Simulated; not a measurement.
# Geometry relaxation of Si$_{6}$HCl (part 1 of 4)

Si$_{6}$HCl (slab, 8 atoms in the cell), computed with DFT RPBE, scalar-relativistic, plane waves, PAW, spin-polarised.

The structure derives from an entry of the Crystallography Open Database. The input holds or restrains some coordinates. Forces given for the steps count only the free coordinates. Figures and captions count atoms from 1; the log counts them from 0 in places.

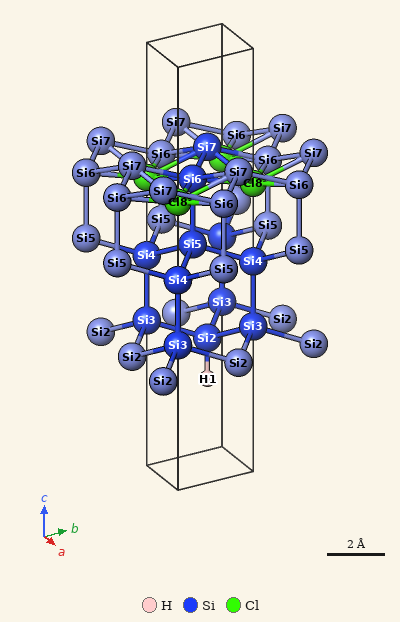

*The starting structure (ball-and-stick view of the cell of the calculation, with the vacuum cut short, seen slightly off an axis; neighbours outside the cell are drawn fainter; atoms are numbered from 1 in the order of the input). An atom can appear more than once, as a periodic image.*

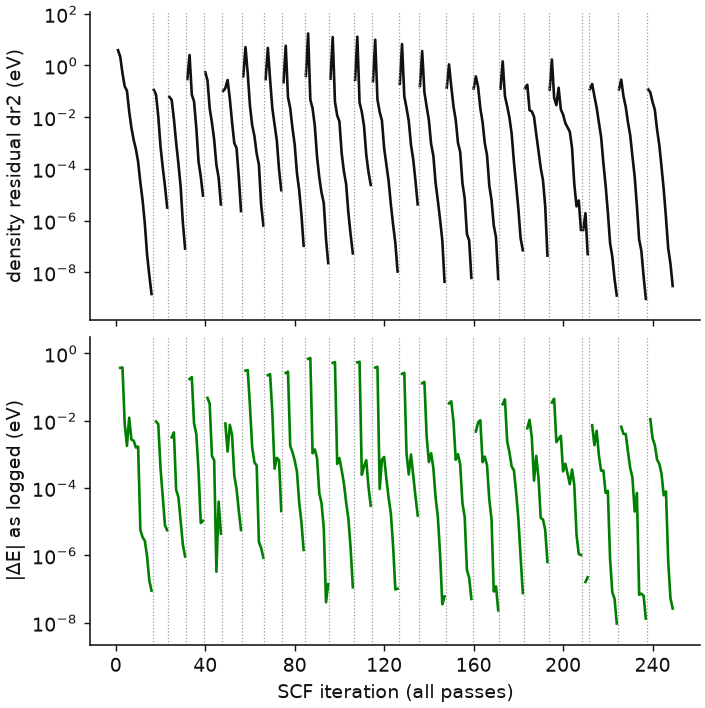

*Convergence of the self-consistent field: density residual dr2 and size of the energy change against the SCF iteration. The dotted lines part the SCF passes of the relaxation: geometry steps, rejected trials and re-solves on a re-selected basis.*

The 24 passes take 3 to 16 iterations each, 249 in all.

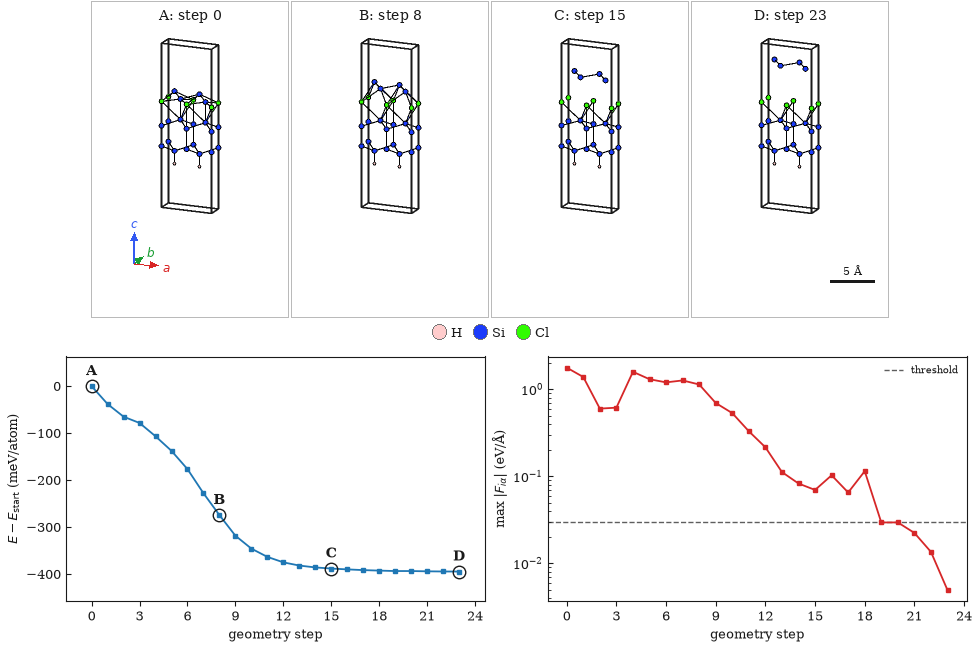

*Frames of the restrained relaxation (ball-and-stick view of the 2 × 1 repeat of the cell, with the vacuum cut short, seen slightly off an axis) above the curves, on which the letters mark them (the first geometry is step 0 here and step 1 in the log).*

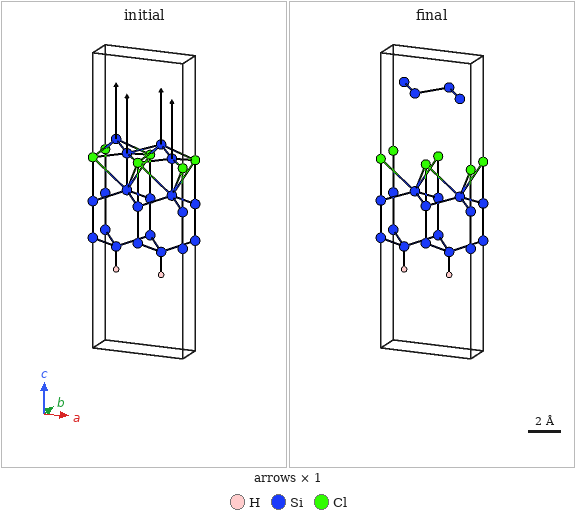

*Before (left) and after (right) the restrained relaxation, at one scale (ball-and-stick view of the 2 × 1 repeat of the cell, with the vacuum cut short, seen slightly off an axis). The black arrows give the displacements, at true length.*

The largest move is that of Si6, 3.88 Å. Largest moves by element: Si 3.88 Å, Cl 0.10 Å. H stays in place. The lattice vectors keep their values. Distances before and after: Si5–Si6 2.398 → 6.357 Å, Si7–Cl8 2.443 → 5.267 Å, Si6–Cl8 2.270 → 4.864 Å, Si4–Cl8 2.851 → 2.707 Å. Bonds break: Si5–Si6 (2.40 → 6.36 Å), Si6–Cl8 (2.27 → 4.86 Å), Si7–Cl8 (2.44 → 5.27 Å). Among the angles that change: Si7–Si6–Si7 113.0° → 116.2°, Si4–Si5–Cl8 61.8° → 58.8°, Si5–Si4–Cl8 70.8° → 73.5°. After 23 geometry steps the energy has fallen by 394 meV per atom. Largest force component: 1.8 eV/Å at the start, 0.0049 eV/Å at the end. (Atoms are counted from 1 in the order of the input.)

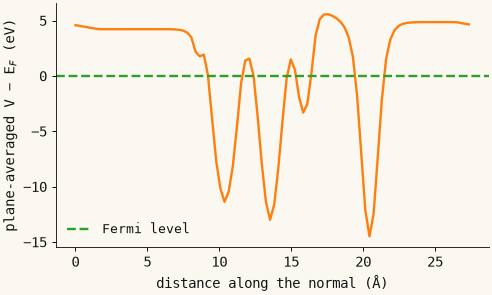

*Plane average of the electrostatic potential energy of an electron across the cell, from the Fermi level.*

The vacuum level lies 4.86 eV above the Fermi level on the upper side and 4.23 eV on the lower.

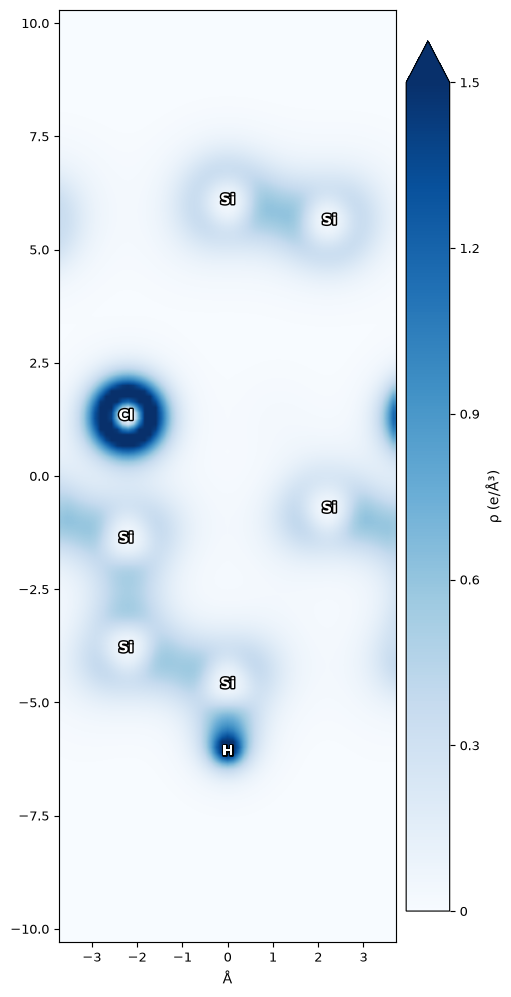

*Valence pseudo-density on the (110) plane of the calculation cell, a cut from vacuum to vacuum.*

The section cuts through H, Si and Cl sites. Si–H (1.49 Å): ρ at the midpoint is about 0.72 e/Å³. Si–Si (2.29 Å): ρ is about 0.61 e/Å³ halfway, a local maximum along the line. Si–Cl (2.71 Å): the density is about 0.25 e/Å³ at the midpoint, with its minimum of 0.23 e/Å³ about 1.2 Å from Si. Si–Si (2.38 Å): ρ at the midpoint is about 0.56 e/Å³, a local maximum along the line. The density dies away to nearly zero in the vacuum. In a PAW calculation such maps are meaningful between the atoms, not at the nuclei.

The input and output of the run follow.

## Input file
```yaml
crystal:
  lattice:
    - [3.8904585682, 0.0, 0.0]
    - [-1.9452292841, 3.3692359525, 0.0]
    - [0.0, 0.0, 27.6372287682]
  atoms:
    - { symbol: H, position: [0.3333333333, 0.6666666667, 0.3075561617] }
    - { symbol: Si, position: [0.3333333333, 0.6666666667, 0.3614689477] }
    - { symbol: Si, position: [0.0, 0.0, 0.3902032515] }
    - { symbol: Si, position: [0.0, 0.0, 0.4763217182] }
    - { symbol: Si, position: [0.6666666667, 0.3333333333, 0.5045602143] }
    - { symbol: Si, position: [0.6666666667, 0.3333333333, 0.59133567] }
    - { symbol: Si, position: [0.3333333333, 0.6666666667, 0.6141991909] }
    - { symbol: Cl, position: [0.0, 0.0, 0.5794634361], spin: 1.0 }
basis:
  ecutwfc: 420
kpoints:
  mp_grid: { grid: [9, 9, 1] }
hamiltonian:
  xc: rpbe
scf:
  occupations: { method: gaussian, width: 0.05 }
output:
  forces: true
  eigenvalues: true
  populations: true
  write_density: true
  write_potential: true
  elf: true
  volumetric_format: npy
magnetization:
  spin_polarized: true
relax:
  adjacent_minimum: "off"
  f_tol: 0.03
  max_steps: 70
  constraints: [{ sites: [0, 1, 2] }]
efield:
  axis: 3
  dipole_correction: true
```

Launched with:
```bash
dft run input.yaml --threads 1 --pin off --max-ram 2560MiB --backend cpu --events-out ev --progress --plain --runs-dir out
```

## Output
```
Engine: dft, x86_64-unknown-linux-gnu
Pseudopotentials: kind: paw
Pseudopotential: H, paw, valence charge 1, recommended cutoff 420 eV (normal), H.paw
Pseudopotential: Si, paw, valence charge 4, recommended cutoff 420 eV (normal), Si.paw
Pseudopotential: Cl, paw, valence charge 7, recommended cutoff 420 eV (normal), Cl.paw
Functional definition: RPBE
  parameter kappa = 0.804
  parameter beta = 0.06672455060314922
  exchange = rpbe_x(kappa = kappa, mu = beta*pi^2/3)
  correlation = pbe_c(beta = beta)
Crystal: 8 atoms, lattice volume = 362.265 Å³
Basis set: ecut = 420 eV, 7149 PW (Γ), exchange–correlation on 54×54×384 points (8 copies of the dense FFT grid, shifted against one another)
Bands: 25, of which v1, the nominal top of the filled ones, is band 16 counted from 1 (15 counted from 0)
Symmetry: 6 space group operations
k-points: 12 of 81 (time reversal used)
Non-local potential: H, projectors of the file, l = 0: 2, l = 1: 1
Non-local potential: Si, projectors of the file, l = 0: 2, l = 1: 2, l = 2: 2
Non-local potential: Cl, projectors of the file, l = 0: 2, l = 1: 2, l = 2: 2
PAW form: soft (Blöchl's): semilocal exchange-correlation on the pseudo side does not see the compensation charge
PAW frozen core: Si, regenerated for the run's functional, and the local potential with it (the file was generated under x = pbe(κ = 0.804, μ = 0.2195149727645171), c = pbe(β = 0.06672455060314922))
PAW frozen core: Cl, regenerated for the run's functional, and the local potential with it (the file was generated under x = pbe(κ = 0.804, μ = 0.2195149727645171), c = pbe(β = 0.06672455060314922))
PAW one-centre angular grid: H, 110 points (default); XC on 64 Gauss nodes
PAW one-centre angular grid: Si, 110 points (default); XC on 64 Gauss nodes
PAW one-centre angular grid: Cl, 110 points (default); XC on 64 Gauss nodes
Initial density: superposition of atomic densities (neutral atoms: chi_scale 0, normalization atom)
Starting moments: Σ|m| = 1 μB on 1 of 8 sites
Initial wavefunctions: pseudopotential atomic-orbital guess
Functional: x = rpbe, c = pbe(β = 0.06672455060314922)
SCF iter   1: F=—  HF=-4928.642562 eV  |F-HF|=—  |Δ(HF+E_count)|=         —  Δρ=1.82e-2 (↑1.82e-2 ↓1.67e-2)  dr2=3.90e0  dr2_m=1.97e-1  M=0.141 μB ∫|m|=0.177 μB  β_m=0.30  ethr=3.10e-3  p=0.000 e·Å  D=1.52e-7 V/Å  ΔV_dip=-0.00 eV  dr2_dipole=1.73e-1  V_vac-E_F(+/−)=5.98/5.98 eV  ⟨swp⟩=11.2  Hψ=4507  notcnv=0
efield: sawtooth ramp at fractional position 0.9109 (placed from the atoms, in the widest stretch of the axis that holds none; the zero of the levels goes with the place), width 0.1000; the density the first Hamiltonian is built on has a dipole p = 0.000 e·Å; the dipole correction subtracts the counter field D = 1.52e-7 V/Å, which shifts the + side's vacuum level by -0.00 eV against the − side's; the planar-averaged density in the ramp window peaks in size at 6.6e-7 e/Å³
preconditioner: auto → LDOS  [metal: Δε(μ)=0.042 eV  Ē_g=8.716 eV  σ=0.050 eV  W_gap=0.41  n_scr=16 (ndim 8)  ℏωp=10.7 eV  f_vac=0.566  D(μ)=3.00/eV (n_scr^D=10)]
spin=Collinear: LDOS preconditioning applied to the charge; magnetization (m = ρ↑ − ρ↓) channel mixes plain (no charge-response kernel on spin).
SCF iter   2: F=—  HF=-4928.271986 eV  |F-HF|=—  |Δ(HF+E_count)|=   3.71e-1  Δρ=1.28e-2 (↑1.28e-2 ↓1.17e-2)  dr2=2.19e0  dr2_m=1.11e-1  M=0.112 μB ∫|m|=0.135 μB  β_m=0.30  ethr=3.10e-3  p=-0.033 e·Å  D=-1.65e-2 V/Å  ΔV_dip=0.46 eV  dr2_dipole=1.94e-1  V_vac-E_F(+/−)=5.75/5.29 eV  ⟨swp⟩=1.3  Hψ=801  notcnv=0  defer=32  κ⁻¹=1.0e0(r=1)
SCF iter   3: F=—  HF=-4927.891761 eV  |F-HF|=—  |Δ(HF+E_count)|=   3.80e-1  Δρ=4.90e-3 (↑4.90e-3 ↓4.85e-3)  dr2=5.02e-1  dr2_m=6.22e-2  M=0.096 μB ∫|m|=0.106 μB  β_m=0.30  ethr=3.10e-3  p=-0.082 e·Å  D=-4.11e-2 V/Å  ΔV_dip=1.14 eV  dr2_dipole=1.60e-1  V_vac-E_F(+/−)=5.16/4.02 eV  ⟨swp⟩=2.7  Hψ=1019  notcnv=0  defer=32  κ⁻¹=4.9e-3(r=2)
SCF iter   4: F=—  HF=-4927.900016 eV  |F-HF|=—  |Δ(HF+E_count)|=   8.26e-3  Δρ=4.03e-3 (↑4.03e-3 ↓3.43e-3)  dr2=1.55e-1  dr2_m=3.43e-2  M=0.082 μB ∫|m|=0.089 μB  β_m=0.30  ethr=1.57e-3  p=-0.013 e·Å  D=-6.64e-3 V/Å  ΔV_dip=0.18 eV  dr2_dipole=2.92e-2  V_vac-E_F(+/−)=4.70/4.52 eV  ⟨swp⟩=3.1  Hψ=1245  notcnv=0  defer=56  κ⁻¹=4.8e-4(r=3)
SCF iter   5: F=—  HF=-4927.901811 eV  |F-HF|=—  |Δ(HF+E_count)|=   1.79e-3  Δρ=3.09e-3 (↑3.09e-3 ↓2.60e-3)  dr2=1.05e-1  dr2_m=1.93e-2  M=0.064 μB ∫|m|=0.071 μB  β_m=0.30  ethr=4.84e-4  p=-0.009 e·Å  D=-4.69e-3 V/Å  ΔV_dip=0.13 eV  dr2_dipole=2.14e-2  V_vac-E_F(+/−)=4.61/4.48 eV  ⟨swp⟩=1.3  Hψ=611  notcnv=0  defer=53  κ⁻¹=4.3e-4(r=4)
SCF iter   6: F=—  HF=-4927.889526 eV  |F-HF|=—  |Δ(HF+E_count)|=   1.23e-2  Δρ=2.18e-3 (↑2.18e-3 ↓1.83e-3)  dr2=1.67e-2  dr2_m=1.11e-2  M=0.039 μB ∫|m|=0.048 μB  β_m=0.30  ethr=3.29e-4  p=0.021 e·Å  D=1.07e-2 V/Å  ΔV_dip=-0.29 eV  dr2_dipole=1.82e-3  V_vac-E_F(+/−)=4.29/4.58 eV  ⟨swp⟩=3.4  Hψ=978  notcnv=0  defer=53  κ⁻¹=3.9e-5(r=5)
SCF iter   7: F=—  HF=-4927.892285 eV  |F-HF|=—  |Δ(HF+E_count)|=   2.76e-3  Δρ=1.57e-3 (↑1.57e-3 ↓1.34e-3)  dr2=3.90e-3  dr2_m=6.28e-3  M=0.028 μB ∫|m|=0.037 μB  β_m=0.30  ethr=5.22e-5  p=0.027 e·Å  D=1.37e-2 V/Å  ΔV_dip=-0.38 eV  dr2_dipole=1.28e-4  V_vac-E_F(+/−)=4.19/4.57 eV  ⟨swp⟩=2.5  Hψ=882  notcnv=0  defer=53  κ⁻¹=1.1e-5(r=6)
SCF iter   8: F=—  HF=-4927.894830 eV  |F-HF|=—  |Δ(HF+E_count)|=   2.55e-3  Δρ=1.13e-3 (↑1.13e-3 ↓9.87e-4)  dr2=1.33e-3  dr2_m=3.55e-3  M=0.021 μB ∫|m|=0.029 μB  β_m=0.36  ethr=1.22e-5  p=0.025 e·Å  D=1.26e-2 V/Å  ΔV_dip=-0.35 eV  dr2_dipole=1.23e-4  V_vac-E_F(+/−)=4.20/4.54 eV  ⟨swp⟩=2.2  Hψ=889  notcnv=0  defer=53
Mixer restart at iter 8: flushing history
spin-set hold released at iteration 8 (site moments contracting): the magnetisation degrees of freedom join the quasi-Newton model from the next iteration; the mixer history was flushed
SCF iter   9: F=—  HF=-4927.896422 eV  |F-HF|=—  |Δ(HF+E_count)|=   1.59e-3  Δρ=7.86e-4 (↑7.86e-4 ↓7.01e-4)  dr2=5.84e-4  dr2_m=1.76e-3  M=0.016 μB ∫|m|=0.022 μB  β_m=0.64  ethr=4.15e-6  p=0.025 e·Å  D=1.26e-2 V/Å  ΔV_dip=-0.35 eV  dr2_dipole=4.55e-5  V_vac-E_F(+/−)=4.20/4.55 eV  ⟨swp⟩=1.8  Hψ=755  notcnv=0  defer=53
density mixer auto → msr1: a metal under ldos (density of states about μ 0.51 of a free-electron gas's, 16 screened modes)
SCF iter  10: F=—  HF=-4927.898119 eV  |F-HF|=—  |Δ(HF+E_count)|=   1.70e-3  Δρ=7.06e-5 (↑7.06e-5 ↓5.97e-5)  dr2=1.87e-4  dr2_m=7.77e-6  M=0.003 μB ∫|m|=0.005 μB  β_m=0.58  ethr=1.83e-6  p=0.023 e·Å  D=1.16e-2 V/Å  ΔV_dip=-0.32 eV  dr2_dipole=4.08e-5  V_vac-E_F(+/−)=4.21/4.53 eV  ⟨swp⟩=2.0  Hψ=944  notcnv=0  defer=53
SCF iter  11: F=—  HF=-4927.898113 eV  |F-HF|=—  |Δ(HF+E_count)|=   5.72e-6  Δρ=3.26e-5 (↑3.26e-5 ↓2.75e-5)  dr2=2.95e-5  dr2_m=1.22e-6  M=0.002 μB ∫|m|=0.003 μB  β_m=0.57  ethr=5.85e-7  p=0.025 e·Å  D=1.25e-2 V/Å  ΔV_dip=-0.34 eV  dr2_dipole=8.86e-7  V_vac-E_F(+/−)=4.21/4.55 eV  ⟨swp⟩=2.2  Hψ=724  notcnv=0  defer=52
SCF iter  12: F=—  HF=-4927.898117 eV  |F-HF|=—  |Δ(HF+E_count)|=   3.44e-6  Δρ=1.88e-5 (↑1.88e-5 ↓1.53e-5)  dr2=6.08e-6  dr2_m=4.66e-7  M=0.002 μB ∫|m|=0.002 μB  β_m=0.58  ethr=7.03e-8  p=0.024 e·Å  D=1.22e-2 V/Å  ΔV_dip=-0.34 eV  dr2_dipole=5.27e-7  V_vac-E_F(+/−)=4.21/4.55 eV  ⟨swp⟩=23.5  Hψ=6692  notcnv=0
SCF iter  13: F=—  HF=-4927.898119 eV  |F-HF|=—  |Δ(HF+E_count)|=   2.68e-6  Δρ=8.94e-6 (↑8.94e-6 ↓5.26e-6)  dr2=7.64e-7  dr2_m=9.92e-8  M=0.001 μB ∫|m|=0.002 μB  β_m=0.70  ethr=1.90e-8  p=0.025 e·Å  D=1.23e-2 V/Å  ΔV_dip=-0.34 eV  dr2_dipole=6.65e-8  V_vac-E_F(+/−)=4.21/4.55 eV  ⟨swp⟩=13.7  Hψ=5258  notcnv=0
SCF iter  14: F=—  HF=-4927.898120 eV  |F-HF|=—  |Δ(HF+E_count)|=   9.37e-7  Δρ=3.67e-6 (↑3.67e-6 ↓2.45e-6)  dr2=4.89e-8  dr2_m=2.72e-8  M=0.001 μB ∫|m|=0.001 μB  β_m=0.77  ethr=2.39e-9  p=0.025 e·Å  D=1.22e-2 V/Å  ΔV_dip=-0.34 eV  dr2_dipole=1.50e-9  V_vac-E_F(+/−)=4.21/4.55 eV  ⟨swp⟩=13.4  Hψ=5008  notcnv=0
SCF iter  15: F=—  HF=-4927.898120 eV  |F-HF|=—  |Δ(HF+E_count)|=   1.76e-7  Δρ=2.06e-6 (↑2.06e-6 ↓1.88e-6)  dr2=7.60e-9  dr2_m=1.24e-8  M=0.001 μB ∫|m|=0.001 μB  β_m=0.89  ethr=1.53e-10  p=0.025 e·Å  D=1.22e-2 V/Å  ΔV_dip=-0.34 eV  dr2_dipole=5.19e-10  V_vac-E_F(+/−)=4.21/4.55 eV  ⟨swp⟩=11.8  Hψ=4195  notcnv=0
SCF iter  16: F=-4927.898121 eV  HF=-4927.898121 eV  |F-HF|=1.18e-8  |Δ(HF+E_count)|=   8.88e-8  Δρ=1.06e-6 (↑9.55e-7 ↓1.06e-6)  dr2=1.44e-9  dr2_m=3.23e-9  M=0.000 μB ∫|m|=0.000 μB  ethr=2.38e-11  p=0.025 e·Å  D=1.22e-2 V/Å  ΔV_dip=-0.34 eV  dr2_dipole=7.12e-11  V_vac-E_F(+/−)=4.21/4.55 eV  ⟨swp⟩=11.5  Hψ=4421  notcnv=0
WARN: the starting moments were not kept: the SCF closed with an absolute magnetisation of 3.7e-4 μB, where they sum to 1 μB in size (1 site). That is at most 0.1 of that sum. Measured as dr2_m measures the in/out step, that magnetisation stands 1.4e-8 eV from none, at or under the dr2_threshold of 2.3e-5 eV: it is no larger than a step whose dr2_m would equal this threshold. The system may hold no moment; this SCF shows only that its start led to no more than that. To try another start: raise the starting moments (crystal.atoms[].spin, magnetization.per_species, magnetization.initial_magnetization, or on a non-collinear deck that types none of these the spinor_matrix: blocks that start its atoms; where the total moment is fixed, keep their sum and leave initial_magnetization as it is; typed ones take the place of any that the run laid by itself, positive ones on a crystal's lanthanoids without a Hubbard term where scf.initial_density.shell_occupations: [] is typed) or, if the notice of its spin-set hold's release reads "site moments contracting" or "site moments show no strong build", lengthen the hold (scf.mixing.spin_hold: { on: { confirm: 4 } }). Each may lead to a state that holds a moment. A second SCF, from the converged charge density, with the starting moments and any scf.initial_density.shell_occupations laid on it anew, would have followed, and was not run: the deck does not ask for one (magnetization.retry_lost_moments is false, the default). To let it run, set magnetization.retry_lost_moments: true and run the deck again, where that key's refused combinations let it; where memory then withholds it, that run's warning says so.
SCF 1 converged in 16 iterations: F = -4927.898121 eV  dr2 = 1.44e-9
  greatest PAW one-centre occupation: 0.932 electrons in one spin orbital (limit 2), on the Cl atom at site 7 (counted from 0), in its partial waves of l = 0
```

A run of the RPBE relaxation behind this (8 atoms in its input) took 16 min of wall time on one thread of Intel Xeon at 2.7 GHz, with a peak memory of 0.66 GiB. The host was shared, so the time is rough. The program was a development build.
